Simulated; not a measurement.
## BaCeO3, mode at q = (-0.5, -0.5, -0.5) of 173.1i cm⁻¹, pattern of space group no. 167: energy from the parent against largest atomic shift, fitted and tested on a withheld row

The database entry behind the starting cell is an old determination (1934), so it need not match the best structure at ambient conditions.

System: BaCeO3, mode at q = (-0.5, -0.5, -0.5) of 173.1i cm⁻¹, pattern of space group no. 167, 2 Ba, 2 Ce and 6 O in the cell. Cell as run: a = 6.262, b = 6.262, c = 6.262 Å, angles 90.0, 60.0, 60.0°, 10 atoms. From the study “What BaCeO3 (Pm-3m) distorts into”.

Method: DFT PBEsol+U, scalar-relativistic, plane waves, PAW. Settings shared by all rows: cutoff 420 eV. Each path keeps the symmetry of its pattern, so a lower phase may lie along a pattern not tried. Spin-orbit coupling is left out, which can matter for the heavy elements here.

Results; the value marked ? is withheld:

```csv
largest atomic shift (Å),energy from the parent (meV/atom)
0,0.00
0.04,?
0.08,-3.34
0.14,-9.88
0.22,-22.54
0.32,-40.46
0.45,-54.54
0.6,-29.17
```

**Question.** Choose a law, fit it, and give the withheld energy from the parent (largest atomic shift = 0.04 Å).

**Law.** Measured from the parent, where it is zero, the energy is expanded in even powers of the amplitude, as for a mode whose two signs are alike. In symbols, E = c2 u² + c4 u⁴ + c6 u⁶, with energy from the parent in meV/atom.

**Fit.** Least squares on 6 rows gives c2 = -529.385, c4 = 1334.45 and c6 = -247.284.

```csv
largest atomic shift (Å),computed,fit,computed − fit
0.08,-3.34,-3.333,-0.007
0.14,-9.88,-9.865,-0.015
0.22,-22.54,-22.524,-0.016
0.32,-40.46,-40.482,0.022
0.45,-54.54,-54.533,-0.007
0.6,-29.17,-29.171,0.001
```

The quadratic term is negative, so the parent is unstable along this mode; the fit's minimum lies at u = 0.459 Å, 54.6 meV/atom down.

**Prediction.** At largest atomic shift = 0.04 Å the law predicts -0.844 meV/atom. The computed value is -0.85 meV/atom, within one unit of its last digit of the prediction. The row lies between zero, where the law vanishes, and the first fitted row, so this is an interpolation. The miss is of the size of the rounding of the printed values.

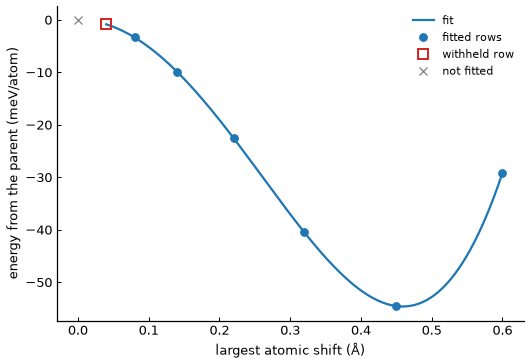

The rows, the fitted law and the withheld row.

Wall times in the study that this comes from, which may hold more runs than are used here (PBEsol+U, BaCeO3, cutoff 420 eV), all on 8 threads of AMD EPYC 7R43 (Zen 3), shared host:

| run | atoms | k-mesh | q-mesh | runs | wall time |
| --- | --- | --- | --- | --- | --- |
| SCF | 5 | 4×4×4 | – | 1 | 1.5 s |
| cell relaxation | 5 | 4×4×4 | – | 3 | 1.8 to 5 s each |
| DFPT phonons | 5 | 4×4×4 | – | 1 | 18 s |
| DFPT phonons | 5 | 4×4×4 | 4×4×4 | 1 | 2.4 min |
| SCF | 10 | 4×4×4 | – | 16 | 3 to 4.9 s each |
| cell relaxation | 10 | 4×4×4 | – | 1 | 15 s |
| cell relaxation | 10 | 6×6×6 | – | 1 | 13 s |
| DFPT phonons | 10 | 6×6×6 | – | 1 | 4.1 min |

[Logs are printed without paths, hosts, clocks, repeated set-up lines and the standing remarks that a program may print on its own settings, such as how far it seeks lower states.]

[Hosts, paths, dates, database ids (printed as entryN), source tags and the programs' standing remarks are cut or masked in the printed files.]
